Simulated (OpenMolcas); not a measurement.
# CH4BFO (SMILES OCBF): a chain of runs, part 3 of 3

OpenMolcas 26.06. The steps go on from the part before.

**6. An energy scan at MC-PDFT[tPBE](2,2)/ANO-RCC-VDZP (DKH2, RICD fitting) (run 5)**

Input file step5.input:

```
>>> COPY $CurrDir/step2.RasOrb $Project.RasOrb
>>> ForEach K in (1, 2, 3, 4, 5, 6, 7, 8, 9)

&GATEWAY
  COORD
  $CurrDir/point$K.xyz
  BASIS
  ANO-RCC-VDZP
  GROUP
  NoSym
  RICD

&SEWARD

&RASSCF
  FILEORB
  $Project.RasOrb
  SPIN
  1
  NACTEL
  2 0 0
  INACTIVE
  15
  RAS2
  2
  ORBLISTING
  Nothing

&MCPDFT
  KSDFT
  T:PBE
>>> EndDo
```

Launch:

```
$ export MOLCAS_MEM=1860
$ pymolcas step5.input > step5.log
```

Log:

```text
--- Start Module: gateway ---

                                              &GATEWAY

                       available to each process: 1.9 GB of memory, 1 thread

++    Symmetry information:
      ---------------------

                    Character Table for C1

                             E
                    a        1  x, y, xy, Rz, z, xz, Ry, yz, Rx, I
--

++    Basis set information:
      ----------------------

      Basis set label: O.ANO-RCC...3S2P1D.

      Electronic valence basis set:
      ------------------
      Associated Effective Charge   8.000000 au
      Associated Actual Charge      8.000000 au
      Nuclear Model: Point charge

      Shell  nPrim  nBasis  Cartesian Spherical Contaminant
         s      14       3        X
         p       9       2        X
         d       4       1                 X

      Basis set label: C.ANO-RCC...3S2P1D.

      Electronic valence basis set:
      ------------------
      Associated Effective Charge   6.000000 au
      Associated Actual Charge      6.000000 au
      Nuclear Model: Point charge

      Shell  nPrim  nBasis  Cartesian Spherical Contaminant
         s      14       3        X
         p       9       2        X
         d       4       1                 X

      Basis set label: B.ANO-RCC...3S2P1D.

      Electronic valence basis set:
      ------------------
      Associated Effective Charge   5.000000 au
      Associated Actual Charge      5.000000 au
      Nuclear Model: Point charge

      Shell  nPrim  nBasis  Cartesian Spherical Contaminant
         s      14       3        X
         p       9       2        X
         d       5       1                 X

      Basis set label: F.ANO-RCC...3S2P1D.

      Electronic valence basis set:
      ------------------
      Associated Effective Charge   9.000000 au
      Associated Actual Charge      9.000000 au
      Nuclear Model: Point charge

      Shell  nPrim  nBasis  Cartesian Spherical Contaminant
         s      14       3        X
         p       9       2        X
         d       4       1                 X

      Basis set label: H.ANO-RCC...2S1P.

      Electronic valence basis set:
      ------------------
      Associated Effective Charge   1.000000 au
      Associated Actual Charge      1.000000 au
      Nuclear Model: Point charge

      Shell  nPrim  nBasis  Cartesian Spherical Contaminant
         s       8       2        X
         p       4       1        X
--

++    Molecular structure info:
      -------------------------

                    ************************************************
                    **** Cartesian Coordinates / bohr, angstrom ****
                    ************************************************

     Center  Label                x              y              z                     x              y              z
        1      O1              -2.531073       1.278135      -0.332898             -1.339386       0.676360      -0.176162
        2      C2               0.035931       0.640164      -0.038668              0.019014       0.338760      -0.020462
        3      B3               0.509686      -2.264345       0.130652              0.269714      -1.198240       0.069138
[... 4 lines of this table left out ...]
        8      H8               2.611817      -3.083353       0.385387              1.382114      -1.631640       0.203938

                    ***************************************
                    *    InterNuclear Distances / bohr    *
                    ***************************************

               1 O1            2 C2            3 B3            4 F4            5 H5            6 H6
    1 O1       0.000000
    2 C2       2.661407        0.000000
    3 B3       4.691509        2.947759        0.000000
    4 F4       5.204712        4.540919        2.241215        0.000000
    5 H5       1.812873        3.672598        6.250518        6.995322        0.000000
    6 H6       3.961630        2.088302        4.071787        5.851065        4.428523        0.000000
    7 H7       3.961593        2.088378        4.071187        5.849338        4.428327        3.303253
    8 H8       6.781432        4.547481        2.270379        3.862562        8.165355        5.053990

               7 H7            8 H8
    7 H7       0.000000
    8 H8       5.054505        0.000000

                    *******************************************
                    *    InterNuclear Distances / angstrom    *
                    *******************************************

               1 O1            2 C2            3 B3            4 F4            5 H5            6 H6
    1 O1       0.000000
    2 C2       1.408356        0.000000
    3 B3       2.482640        1.559887        0.000000
    4 F4       2.754215        2.402951        1.186000        0.000000
    5 H5       0.959331        1.943455        3.307632        3.701765        0.000000
    6 H6       2.096404        1.105082        2.154697        3.096250        2.343474        0.000000
    7 H7       2.096385        1.105122        2.154379        3.095336        2.343370        1.748006
    8 H8       3.588579        2.406423        1.201433        2.043980        4.320920        2.674456

               7 H7            8 H8
    7 H7       0.000000
    8 H8       2.674729        0.000000

[... 168 lines left out ...]
      Convergence after 12 iterations
[... 12 lines left out ...]
      conf/sym  11     Coeff  Weight
[... 14 lines left out ...]
      RASSCF energy for state  1                   -239.46731853
[... 42 lines left out ...]
      Dipole Moment (debye):
[... 106 lines left out ...]
      Wave function energy weight                0.00
[... 295 lines left out ...]
      Nuclear repulsion energy =  111.23504076
[... 89 lines left out ...]
      printout of CI-coefficients larger than  0.05 for root  1
[... 9 lines left out ...]
      *                                                    Final results                                                     *
[... 19 lines left out ...]
::    RASSCF root number  1 Total energy:   -239.48991463
[... 80 lines left out ...]
      Spin density orbitals for root   1 are written to the SPDORB.1 file
[... 117 lines left out ...]
      Total MCPDFT energy for state   1                                  -240.41881056
[... 312 lines left out ...]
      Convergence after 10 iterations
[... 12 lines left out ...]
      conf/sym  11     Coeff  Weight
[... 14 lines left out ...]
      RASSCF energy for state  1                   -239.48135274
[... 42 lines left out ...]
      Dipole Moment (debye):
[... 106 lines left out ...]
      Wave function energy weight                0.00
[... 294 lines left out ...]
      Nuclear repulsion energy =  105.11499116
[... 89 lines left out ...]
      printout of CI-coefficients larger than  0.05 for root  1
[... 9 lines left out ...]
      *                                                    Final results                                                     *
[... 19 lines left out ...]
::    RASSCF root number  1 Total energy:   -239.44674861
[... 80 lines left out ...]
      Spin density orbitals for root   1 are written to the SPDORB.1 file
[... 117 lines left out ...]
      Total MCPDFT energy for state   1                                  -240.37559881
[... 311 lines left out ...]
      Convergence after 17 iterations
[... 12 lines left out ...]
      conf/sym  11     Coeff  Weight
[... 14 lines left out ...]
      RASSCF energy for state  1                   -239.39447718
[... 42 lines left out ...]
      Dipole Moment (debye):
[... 107 lines left out ...]
      Wave function energy weight                0.00
[... 294 lines left out ...]
      Nuclear repulsion energy =   97.43948980
[... 89 lines left out ...]
      printout of CI-coefficients larger than  0.05 for root  1
[... 9 lines left out ...]
      *                                                    Final results                                                     *
[... 19 lines left out ...]
::    RASSCF root number  1 Total energy:   -239.34007524
[... 81 lines left out ...]
      Spin density orbitals for root   1 are written to the SPDORB.1 file
[... 117 lines left out ...]
      Total MCPDFT energy for state   1                                  -240.26503163
[... 311 lines left out ...]
      Convergence after 18 iterations
[... 12 lines left out ...]
      conf/sym  11     Coeff  Weight
[... 14 lines left out ...]
      RASSCF energy for state  1                   -239.29804806
[... 42 lines left out ...]
      Dipole Moment (debye):
[... 107 lines left out ...]
      Wave function energy weight                0.00
[... 294 lines left out ...]
      Nuclear repulsion energy =   89.74343531
[... 89 lines left out ...]
      printout of CI-coefficients larger than  0.05 for root  1
[... 9 lines left out ...]
      *                                                    Final results                                                     *
[... 19 lines left out ...]
::    RASSCF root number  1 Total energy:   -239.27527002
[... 81 lines left out ...]
      Spin density orbitals for root   1 are written to the SPDORB.1 file
[... 117 lines left out ...]
      Total MCPDFT energy for state   1                                  -240.16156657
[... 311 lines left out ...]
      Convergence after 23 iterations
[... 12 lines left out ...]
      conf/sym  11     Coeff  Weight
[... 14 lines left out ...]
      RASSCF energy for state  1                   -239.26865855
[... 42 lines left out ...]
      Dipole Moment (debye):
[... 11 lines left out ...]
      LoProp population analysis for root number:  1
      -----------------------------------------------

++    LoProp analysis:
      ----------------

++    Static properties:
      ------------------

      LoProp Charges per center

                   O1       C2       B3       F4       H5       H6       H7       H8
      Nuclear      8.0000   6.0000   5.0000   9.0000   1.0000   1.0000   1.0000   1.0000
      Electronic  -8.5585  -6.0538  -4.8913  -9.0059  -0.6677  -0.9087  -0.9087  -1.0054

      Total       -0.5585  -0.0538   0.1087  -0.0059   0.3323   0.0913   0.0913  -0.0054
--

      Natural Bond Order analysis for root number:  1

++    Natural Bond Order analysis
      ---------------------------
      Based on LoProp computed density
      -------------------------------------------------------------------------------------
      Atom A       Atom B       Bond Order
      -------------------------------------------------------------------------------------
      NBO located      0.999 non-bonded electrons on atom O1
      NBO located      0.977 non-bonded electrons on atom O1
      NBO located      0.997 non-bonded electrons on atom C2
      NBO located      0.995 non-bonded electrons on atom B3
      NBO located      1.000 non-bonded electrons on atom F4
      NBO located      1.000 non-bonded electrons on atom F4
      NBO located      1.001 non-bonded electrons on atom F4
      The remaining   11.033 electrons are to be considered as diffuse
--

--

      Average orbitals are written to the RASORB file
      Natural orbitals for root   1 are written to the RASORB.1 file
      Spin density orbitals for root   1 are written to the SPDORB.1 file

--- Stop Module: rasscf /rc=_RC_ALL_IS_WELL_ ---
--- Module rasscf spent 3 seconds ---

--- Start Module: mcpdft ---

                                              &MCPDFT

                       available to each process: 1.9 GB of memory, 1 thread

 ###############################################################################
 ###    WARNING: Deprecation warning: KSDF should be replaced                ###
 ###    with FUNC keyword                                                    ###
 ###############################################################################

++    Wave function specifications:
      -----------------------------

      Number of closed shell electrons          30
      Number of electrons in active shells       2
      Max number of holes in RAS1 space          0
      Max nr of electrons in RAS3 space          0
      Number of inactive orbitals               15
      Number of active orbitals                  2
      Number of secondary orbitals              59
      Spin quantum number                      0.0
      State symmetry                             1
      Number of CSFs                             3
      Number of RASSCF root(s) available         1
--

++    Orbital specifications:
      -----------------------

      Symmetry species                           1
                                                 a
      Frozen orbitals                            0
      Inactive orbitals                         15
      Active orbitals                            2
      RAS1 orbitals                              0
      RAS2 orbitals                              2
      RAS3 orbitals                              0
      Secondary orbitals                        59
      Deleted orbitals                           0
      Number of basis functions                 76
--

++    MCPDFT specifications:
      ----------------------

      Cholesky decomposition                     On
      Type of calculation                        MC-PDFT
      On-Top Functional                          T:PBE
      Exchange scaling factor                    1.00
      Correlation scaling factor                 1.00
      Wave function energy weight                0.00
--

      Numerical integration parameters
      --------------------------------
      Radial quadrature type:                         MHL
      Size of radial grid:                            75
      Lebedev angular grid:                           29
      Angular grid pruned with the crowding factor:  3.00E+00
                                 and fading factor:  6.00E+00
      Screening threshold for integral computation:   1.00E-11
      Radial quadrature accuracy:                     1.00E-25
      Maximum batch size:                             128
      AO values are stored on disk

++    DFT functional specifications:
      ------------------------------
      Using Libxc version: 6.2.2
      Please cite the following reference:
      S. Lehtola, C. Steigemann, M. J.T. Oliveira, and M. A.L. Marques.,  SoftwareX 7, 1–5 (2018) doi:10.1016/j.softx.2017.11.002

      * Perdew, Burke & Ernzerhof
        - J. P. Perdew, K. Burke, and M. Ernzerhof.,  Phys. Rev. Lett. 77, 3865 (1996) doi:10.1103/PhysRevLett.77.3865
        - J. P. Perdew, K. Burke, and M. Ernzerhof.,  Phys. Rev. Lett. 78, 1396 (1997) doi:10.1103/PhysRevLett.78.1396
      * Perdew, Burke & Ernzerhof
        - J. P. Perdew, K. Burke, and M. Ernzerhof.,  Phys. Rev. Lett. 77, 3865 (1996) doi:10.1103/PhysRevLett.77.3865
        - J. P. Perdew, K. Burke, and M. Ernzerhof.,  Phys. Rev. Lett. 78, 1396 (1997) doi:10.1103/PhysRevLett.78.1396
--
   File JOBOLD not found -- use JOBIPH.
      The MO-coefficients are taken from the file:
      JOBIPH
 Reference MC-SCF energies taken from JOBIPH

++    MC-PDFT RESULTS, STATE 0001
      ---------------------------

      MCSCF reference energy                                             -239.26865855

      Integrated total density:                                                 32.000
      Integrated alpha density before functional transformation:                16.000
      Integrated  beta density before functional transformation:                16.000
      Integrated alpha density  after functional transformation:                16.983
      Integrated  beta density  after functional transformation:                15.017
      Integrated alpha tau     before functional transformation:                 0.000
      Integrated  beta tau     before functional transformation:                 0.000
      Integrated alpha tau      after functional transformation:                 0.000
      Integrated  beta tau      after functional transformation:                 0.000
      NOTE:
      Densities after transformation are intermediate quantities
      and should not be interpreted as real spin densities

      Exchange energy scaling factor                                          1.000000
      Correlation energy scaling factor                                       1.000000

      Integrated alpha exchange energy                                      -14.917922
      Integrated beta  exchange energy                                      -13.744282
      Integrated  correlation   energy                                       -1.010404

      Nuclear Repulsion energy                                             85.31787273
      CASSCF contribution energy                                         -210.47256318
      On-top energy                                                       -29.67260742

      Total MCPDFT energy for state   1                                  -240.14517060
--

::    MCPDFT root number  1 Total energy:   -240.14517060

--- Stop Module: mcpdft /rc=_RC_ALL_IS_WELL_ ---
--- Module mcpdft spent 1 second ---

>>> END FOREACH

.##################.
.# Happy landing! #.
.##################.

    Timing: Wall=61.75 User=56.11 System=5.36
```

Run time: 62 s. Hardware: 1 thread of Intel Xeon Platinum 8375C at 2.90GHz (Ice Lake), shared host; peak memory 0.086 GiB.

The scan, from its lowest point:

```tsv
F4–B3 (Å)	energy (kJ/mol)
1.186	60.8
1.317	0.0
1.449	21.9
1.647	113.5
1.910	253.1
2.240	403.7
2.635	551.6
3.162	675.4
3.952	718.4
```

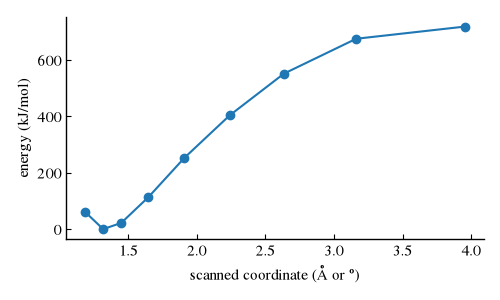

Energy along the scan.

**7. Outcome**

What follows sums up all 3 parts.

| quantity | value |
| --- | --- |
| run 1, HF/ANO-RCC-MB: total energy | -239.18297 Eh |
| run 1, HF/ANO-RCC-MB: dipole moment | 3.28 D |
| run 1, HF/ANO-RCC-MB: HOMO energy | -13.29 eV |
| run 1, HF/ANO-RCC-MB: LUMO energy | 2.74 eV |
| run 1, HF/ANO-RCC-MB: HOMO–LUMO gap | 16.03 eV |
| run 2, CASSCF(2,2)/ANO-RCC-VDZP: total energy | -239.48992 Eh |
| run 2, CASSCF(2,2)/ANO-RCC-VDZP: dipole moment (CASSCF density) | 3.08 D |
| run 3, CASPT2(2,2)/ANO-RCC-VDZP: lowest energy of the scan | -240.08111 Eh |
| run 4, SC-NEVPT2(2,2)/ANO-RCC-VDZP: lowest energy of the scan | -240.07977 Eh |
| run 5, MC-PDFT[tPBE](2,2)/ANO-RCC-VDZP: lowest energy of the scan | -240.41881 Eh |

In words: Mulliken charges (run 2, CASSCF(2,2)/ANO-RCC-VDZP) run from -0.35 on O1 to +0.49 on B3; they depend strongly on the basis.
